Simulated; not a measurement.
# Cd₂TeSe: how pressure changes the gap

Cd₂TeSe (space group P4̄m2, No. 115), a = 4.451 Å and c = 6.269 Å. The cell was relaxed at a row of set volumes; bands by the unnamed code with PBEsol.

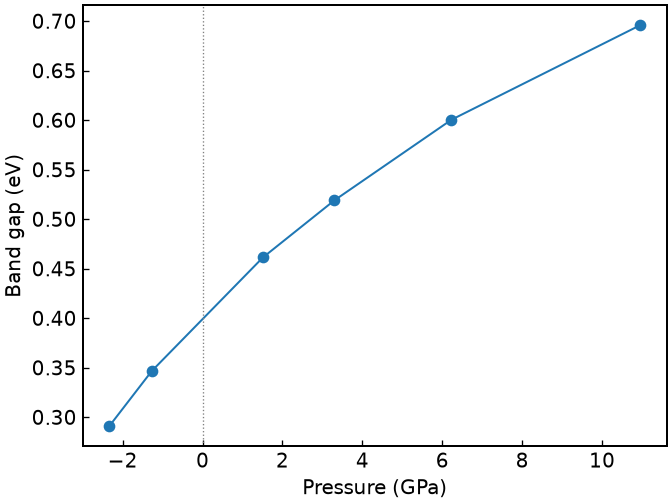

Near zero pressure the gap widens by about 41 meV/GPa. At 11.0 GPa it has come to 0.70 eV. The curve flattens towards high pressure. Negative pressure stands for a crystal that is stretched. The gap itself is probably too small, as PBEsol gaps mostly are. The runs have no spin–orbit coupling. The structure is taken as given: this run doesn't tell whether it is the form that the compound takes at room conditions.

Unless a measurement is named, the values are calculated.

Measured cost of this study's runs, whether or not they are used above (unnamed code, PBEsol, Cd2TeSe, 4 atoms, cutoff 420 eV), all on 4 threads of Arm Neoverse V2, shared host:

| run | k-mesh | dense mesh | runs | wall time |
| --- | --- | --- | --- | --- |
| SCF | 4×4×4 | – | 1 | 2.1 s |
| cell relaxation | 8×8×6 | – | 8 | 16 to 55 s each |
| SCF, dense-mesh levels and bands, from a saved state | 8×8×6 | 10×10×8 | 6 | 18 to 23 s each |
| SCF and states at listed k-points, from a saved state | 8×8×6 | – | 6 | 21 to 27 s each |
